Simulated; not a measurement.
# V_N in GaN (F-43m): charge-transition levels and formation energies, part 2 of 2

Charge states of V_N in GaN (F-43m), set against the band edges. Model: a cell of 54 host atoms with 1 N taken out.

Place-levels on r2SCAN runs: charge-transition levels and formation energies with image-charge correction and potential alignment at the atomic sites; PAW set soft_1.

So far: Starting point; The runs of each charge state.

## (3) place-levels, r2SCAN

A charged cell interacts with its images and the background, and its potential has another zero than the host's. place-levels removes the first by a point-charge model, screened by the static dielectric constant since the ions have relaxed around the charge, and the second by comparing potentials at atoms far from the defect.

The host is a run of the defect-free crystal in the same cutoffs, grids and k-points, so that basis and sampling errors cancel in part in the differences. The host is run in a cell of 2 atoms on a matching mesh. Its band edges are searched through the zone by a band path, so the gap is smaller than, or equal to, that on the mesh. Chemical potentials are energies per atom of N (N2 molecule), run with the same functional and cutoff.

levels.point.yaml

```yaml
host:
  run: host.point.run
states: [qm1.point.run, q0_M1.point.run, qp1.point.run, qp2_M1.point.run, qp3.point.run, qm1_M2.point.run]
geometry_from:
  qm1.point.run: qm1.relax.run
  q0_M1.point.run: q0_M1.relax.run
  qp1.point.run: qp1.relax.run
  qp2_M1.point.run: qp2_M1.relax.run
  qp3.point.run: qp3.relax.run
  qm1_M2.point.run: qm1_M2.relax.run
  host.point.run: host.relax.run
chemical_potentials:
  "N":
    energy: -384.814403
    dataset: "<sha256 of the dataset>"
epsilon: 6.0
static_epsilon: 10.56
vertical:
  - { from: qm1.point.run, to: qm1.point_neutral.run }
  - { from: qp1.point.run, to: qp1.point_neutral.run }
  - { from: qp2_M1.point.run, to: qp2_M1.point_neutral.run }
  - { from: qp3.point.run, to: qp3.point_neutral.run }
  - { from: qm1_M2.point.run, to: qm1_M2.point_neutral.run }
```

Command:

```
> dft place-levels levels.point.yaml -- --threads 4 --pin off --max-ram 15073MiB
```

What it wrote:

```text
[... repeated set-up lines and file paths are left out, and long positions are rounded to six places ...]
(+3/+2) 0.158 eV above the valence edge, 1.416 eV under the conduction edge
(+2/+1) 0.309 eV above the valence edge, 1.265 eV under the conduction edge
(+1/0) 1.682 eV above the valence edge (+2.306 eV without the band-filling correction), in the conduction band; not on the lower envelope
(0/-1) 1.635 eV above the valence edge (+2.703 eV without the band-filling correction), in the conduction band; not on the lower envelope
(+1/-1) 1.659 eV above the valence edge (+2.504 eV without the band-filling correction), in the conduction band: charges between them are lowest nowhere
formation energy of charge +3: +1.278 eV with the Fermi level at the valence edge
formation energy of charge +2: +1.436 eV with the Fermi level at the valence edge
formation energy of charge +1: +1.745 eV with the Fermi level at the valence edge
formation energy of charge 0: +3.428 eV with the Fermi level at the valence edge
formation energy of charge -1: +5.063 eV with the Fermi level at the valence edge
vertical -1 to 0: no energy, since no alignment is typed
  the change from vertical[0].from (qm1.point.run) to vertical[0].to (qm1.point_neutral.run): by its potential at epsilon 6 it stands at 0.418 0.418 0.418, with an rms radius of about 3.3 Å (1.9 1.9 1.9 Å across the planes of the cell's vectors); [...]
vertical +1 to 0: no energy, since no alignment is typed
  the change from vertical[1].from (qp1.point.run) to vertical[1].to (qp1.point_neutral.run): by its potential at epsilon 6 it stands at 0.415 0.414 0.415, with an rms radius of about 3.2 Å (1.9 1.8 1.9 Å across the planes of the cell's vectors); [...]
vertical +2 to 0: no energy, since no alignment is typed
  the change from vertical[2].from (qp2_M1.point.run) to vertical[2].to (qp2_M1.point_neutral.run): by its potential at epsilon 6 it stands at 0.403 0.405 0.403, with an rms radius of about 2.7 Å (1.6 1.6 1.6 Å across the planes of the cell's vectors); [...]
vertical +3 to 0: no energy, since no alignment is typed
  the change from vertical[3].from (qp3.point.run) to vertical[3].to (qp3.point_neutral.run): by its potential at epsilon 6 it stands at 0.398 0.398 0.397, with an rms radius of about 2.4 Å (1.4 1.4 1.4 Å across the planes of the cell's vectors); [...]
vertical -1 to 0: no energy, since no alignment is typed
  the change from vertical[4].from (qm1_M2.point.run) to vertical[4].to (qm1_M2.point_neutral.run): by its potential at epsilon 6 it stands at 0.407 0.406 0.406, with an rms radius of about 2.4 Å (1.4 1.4 1.4 Å across the planes of the cell's vectors); [...]
  edges by r2scan, gap 1.574 eV; the host is sampled to repeats of 19.66 Å
  the defect's cells are sampled to repeats of 19.66 Å, like sampling
  charge +3: -112397.7923 eV with its correction of +1.286 eV, at epsilon 10.56, aligned at sites: -0.2462 eV, mean over 19 atomic sites at or beyond 4.91 Å from the defect at [0.4167, 0.4167, 0.4167], with +0.000000 for the charge's moments and without [...]
  charge +2: -112389.4729 eV with its correction of +0.483 eV, at epsilon 10.56, aligned at sites: -0.2083 eV, mean over 19 atomic sites at or beyond 4.91 Å from the defect at [0.4167, 0.4167, 0.4167], with +0.000000 for the charge's moments and without [...]
  charge +1: -112381.0023 eV with its correction of +0.057 eV, at epsilon 10.56, aligned at sites: -0.1678 eV, mean over 19 atomic sites at or beyond 4.91 Å from the defect at [0.4167, 0.4167, 0.4167], with +0.000000 for the charge's moments and without [...]
  charge 0: +0.000 eV for its dipole among its images, +0.000 omitted
  charge -1: -112359.6708 eV with its correction of +0.292 eV, at epsilon 10.56, aligned at sites: -0.0673 eV, mean over 19 atomic sites at or beyond 4.91 Å from the defect at [0.4167, 0.4167, 0.4167], with +0.000000 for the charge's moments and without [...]
  charge -1: states[5] (qm1_M2.point.run) stands 0.238 eV higher, with a moment of 2.00 μB against 0.00
  of states[4] (qp3.point.run): it parts from the run at its places by a charge that spreads by about 1.4 Å along one vector (1.4 Å or more is wide), by its potential at epsilon 6, taken for that of held ions (one typed too small widens it), where the cell [...]
  of states[3] (qp2_M1.point.run): it parts from the run at its places by a charge that spreads by about 1.6 Å along one vector (1.4 Å or more is wide), by its potential at epsilon 6, taken for that of held ions (one typed too small widens it), where the cell [...]
  of states[2] (qp1.point.run): it parts from the run at its places by a charge that spreads by about 1.9 Å along one vector (1.4 Å or more is wide), by its potential at epsilon 6, taken for that of held ions (one typed too small widens it), where the cell [...]
  of states[1] (q0_M1.point.run): a band-filling correction moves a carrier to the host's band edge, which changes its energy by -0.623 eV; [...]
  of states[0] (qm1.point.run): it parts from the run at its places by a charge that spreads by about 1.9 Å along one vector (1.4 Å or more is wide), by its potential at epsilon 6, taken for that of held ions (one typed too small widens it), where the cell [...]
  of states[5] (qm1_M2.point.run): it parts from the run at its places by a charge that spreads by about 1.4 Å along one vector (1.4 Å or more is wide), by its potential at epsilon 6, taken for that of held ions (one typed too small widens it), where the cell [...]
  of vertical[0].from (qm1.point.run): it parts from the run at its places by a charge that spreads by about 1.9 Å along one vector (1.4 Å or more is wide), by its potential at epsilon 6, taken for that of held ions (one typed too small widens it), where the [...]
  of vertical[0].to (qm1.point_neutral.run): stability_check_not_made
  of vertical[1].from (qp1.point.run): it parts from the run at its places by a charge that spreads by about 1.9 Å along one vector (1.4 Å or more is wide), by its potential at epsilon 6, taken for that of held ions (one typed too small widens it), where the [...]
  of vertical[1].to (qp1.point_neutral.run): stability_check_not_made
  of vertical[2].from (qp2_M1.point.run): stability_check_not_made; [...]
  of vertical[2].to (qp2_M1.point_neutral.run): stability_check_not_made
  of vertical[3].from (qp3.point.run): its displacements don't fall off away from the defect: farther atoms stand 0.011 Å off the host's places. [...]
  of vertical[3].to (qp3.point_neutral.run): its displacements don't fall off away from the defect: farther atoms stand 0.011 Å off the host's places. [...]
  of vertical[4].from (qm1_M2.point.run): its moments are held at its close (magnetization.spin_locking), by a field of 0.122 eV a Bohr magneton, and its energy and levels are of the state that this holds: a run that lets them go can end lower; [...]
  of vertical[4].to (qm1_M2.point_neutral.run): stability_check_not_made
```

Elapsed: 0.67 s, on 4 threads of Arm Neoverse V2, shared host.

Levels between the charges placed, in eV above the valence top:

|  | gap (eV) | (+3/+2) | (+2/+1) | (+1/0) | (0/−1) |
| --- | --- | --- | --- | --- | --- |
| r2SCAN | 1.57 | 0.16 | 0.31 | 1.68 | 1.64 |

Corrections by state:

| charge | moment (μB) | image terms and alignment (eV) | band filling (eV) | ε used | over the lowest of its charge, as the program ranks them, band filling apart (eV) |
| --- | --- | --- | --- | --- | --- |
| +3 | 0.0 | 1.286 | - | 10.56 | 0.000 |
| +2 | 1.0 | 0.483 | - | 10.56 | 0.000 |
| +1 | 0.0 | 0.057 | - | 10.56 | 0.000 |
| 0 | 1.0 | 0.000 | -0.623 | - | 0.000 |
| −1 | 0.0 | 0.292 | -1.691 | 10.56 | 0.000 |
| −1 | 2.0 | 0.305 | - | 10.56 | 0.238 |

The charged structures listed were also run neutral, and place-levels reads from each pair, by the potential or the spins, how wide the charge is by which they differ; that can be the carrier of either run.

| charge | rms radius (Å) | spread where it is widest against the cell (Å) | wide from (Å) | reading |
| --- | --- | --- | --- | --- |
| +3 | 2.4 | 1.40 | 1.39 | wide |
| +2 | 2.7 | 1.56 | 1.39 | wide |
| +1 | 3.2 | 1.85 | 1.39 | wide |
| −1 | 3.3 | 1.90 | 1.39 | wide |

The neutral runs of these pairs need not share the spin of the lowest neutral state, and very wide values only mean spread over the cell.

From the program's caveats on the states, each cut to its opening words:

- charge +3, −1 (2 μB): it parts from the run at its places by a charge that spreads by about 1.4 Å along one vector (1.4 Å or more is wide), by its potential at epsilon 6, taken for [...]
- charge +3: its alignment with the host at atomic sites is doubtful: the mean over the far sites moves by -0.3281 eV from their farther parts to their nearer, more than [...]
- charge +3: its displacements don't fall off away from the defect: farther atoms stand 0.011 Å off the host's places
- charge +2 (1 μB): it parts from the run at its places by a charge that spreads by about 1.6 Å along one vector (1.4 Å or more is wide), by its potential at epsilon 6, taken for [...]
- charge +2 (1 μB): its alignment with the host at atomic sites is doubtful: the mean over the far sites moves by -0.2063 eV from their farther parts to their nearer, more than [...]
- charge +2 (1 μB), 0 (1 μB), −1 (2 μB): flagged: stability check not made
- charge +1, −1: it parts from the run at its places by a charge that spreads by about 1.9 Å along one vector (1.4 Å or more is wide), by its potential at epsilon 6, taken for [...]
- charge +1: its alignment with the host at atomic sites is doubtful: the mean over the far sites moves by -0.1083 eV from their farther parts to their nearer, more than [...]
- charge 0 (1 μB): a band-filling correction moves a carrier to the host's band edge, which changes its energy by -0.623 eV
- charge 0 (1 μB): its alignment with the host at atomic sites is doubtful: the mean over the far sites moves by -0.0585 eV from their farther parts to their nearer, more than [...]
- charge −1: a band-filling correction moves a carrier to the host's band edge, which changes its energy by -1.691 eV
- charge −1 (2 μB): its moments are held at its close (magnetization.spin_locking), by a field of 0.122 eV a Bohr magneton, and its energy and levels are of the state that this [...]

The host's formation energy from the elements is -0.595 eV per atom at this strain; it sets how far the chemical potentials can move.

Limit set by the element alone; other compounds of these elements are not counted. Chemical potentials from the elements' reference states: Ga 0.00 eV, N -1.19 eV. Formation energy by charge state (Ga-rich; gap 1.57 eV):

| charge | at valence top (eV) | at conduction bottom (eV) | correction included (eV) |
| --- | --- | --- | --- |
| +3 | 0.09 | 4.81 | 1.29 |
| +2 | 0.25 | 3.39 | 0.48 |
| +1 | 0.56 | 2.13 | 0.06 |
| 0 | 2.24 | 2.24 | -0.62 |
| −1 | 3.87 | 2.30 | -1.40 |

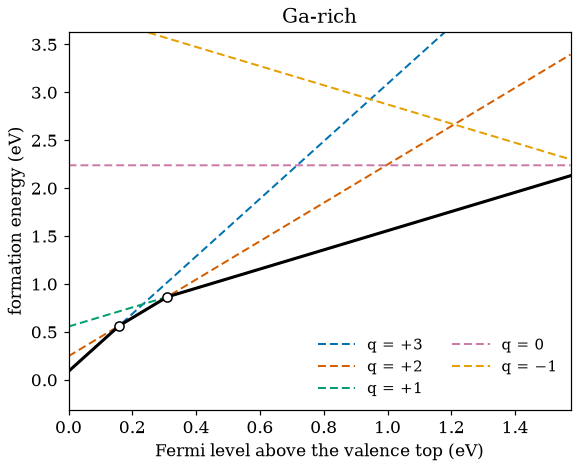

Formation energy against Fermi level; the thick line follows the lowest charge state and circles mark the transition levels.

Limit set by the element alone; other compounds of these elements are not counted. Chemical potentials from the elements' reference states: N 0.00 eV, Ga -1.19 eV. Formation energy by charge state (N-rich; gap 1.57 eV):

| charge | at valence top (eV) | at conduction bottom (eV) | correction included (eV) |
| --- | --- | --- | --- |
| +3 | 1.28 | 6.00 | 1.29 |
| +2 | 1.44 | 4.58 | 0.48 |
| +1 | 1.75 | 3.32 | 0.06 |
| 0 | 3.43 | 3.43 | -0.62 |
| −1 | 5.06 | 3.49 | -1.40 |

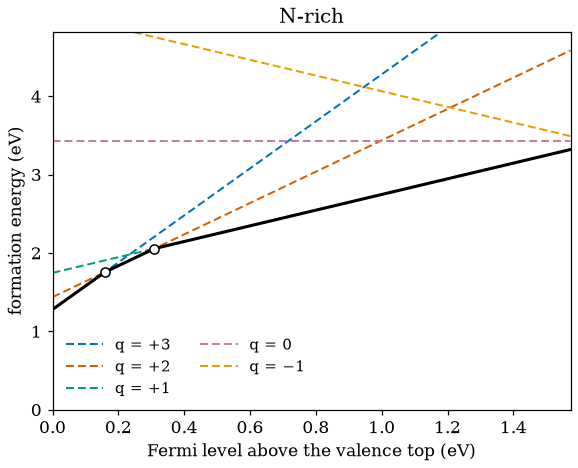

Formation energy against Fermi level; the thick line follows the lowest charge state and circles mark the transition levels.

Charge transition levels, in eV, zero at the valence-band top of the host:

|  | conduction bottom | valence top |
| --- | --- | --- |
| V_N | 1.57 | 0.00 |

|  | level | energy (eV) |
| --- | --- | --- |
| V_N | (+3/+2) | 0.16 |
| V_N | (+2/+1) | 0.31 |
| V_N | (+1/−1) | 1.66 |

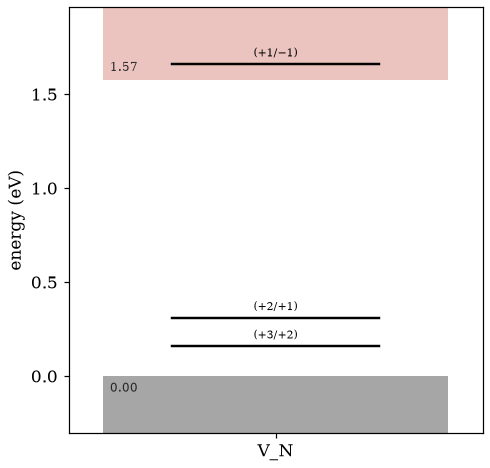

Charge transition levels. Shaded: valence and conduction bands.

## (4) Results

| Quantity | Value |
| --- | --- |
| gap of the host | 1.57 eV (r2SCAN) |
| level (plus 3/plus 2) | 0.16 eV above the valence top |
| level (plus 2/plus 1) | 0.31 eV above the valence top |
| level (plus 1/0) | 1.68 eV above the valence top, past the conduction bottom, not a change between lowest states (2.31 eV above the valence top without the band-filling term) |
| level (0/minus 1) | 1.64 eV above the valence top, past the conduction bottom, not a change between lowest states (2.70 eV above the valence top without the band-filling term) |
| lowest of the charges placed, just above the valence top (0.02 eV) | +3 |
| lowest of the charges placed, just below the conduction bottom (0.02 eV) | +1 |
| lowest formation energy at mid-gap of the charges run, Ga-rich | 1.34 eV |
| lowest formation energy at mid-gap of the charges run, N-rich | 2.53 eV |

What this shows: Of the charges placed (−1, 0, +1, +2 and +3), the lowest changes at 0.16 eV (+3/+2) and 0.31 eV (+2/+1) above the valence top, in a gap of 1.57 eV. (+3/+2) and (+2/+1) lie nearer to a band edge than the share of the finite-size correction in them (0.80 and 0.43 eV), and that correction holds for a localised charge alone. Charges above +3 were not placed, so these runs say nothing of levels that involve them. States placed: +3 at 0 μB; +2 at 1 μB; +1 at 0 μB; 0 at 1 μB; −1 at 0 μB and 2 μB. Other spin states or structures, where not listed, weren't placed. The program finds carriers beyond a band edge of the host and adds a band-filling term at charge −1 (-1.69 eV) and 0 (-0.62 eV); steps to such a charge show no bound level, and a defect level inside a band would be read the same way. The program doubts the alignment of potentials for at least one state, a sign that the cell is small. Keep in mind: r2SCAN makes the gap too small and tends to spread out bound carriers; where a gas molecule sets a chemical potential or the host's formation energy, its binding is uncorrected.

[Logs are printed without paths, hosts, clocks, repeated set-up lines and the standing remarks that a program may print on its own settings, such as how far it seeks lower states.]

[Hosts, paths, dates, database ids (printed as entryN), source tags and the programs' standing remarks are cut or masked in the printed files.]

[Where a table of states has a column of steps, it counts the stored structures, which are thinned; the runs took as many ionic steps or more.]

[A defect's name tells the site on which it was built; relaxed atoms can leave that site.]

[For some hosts the program warned that the k-mesh of the response run may be too coarse for force constants and the static dielectric constant; such warnings are not shown here.]
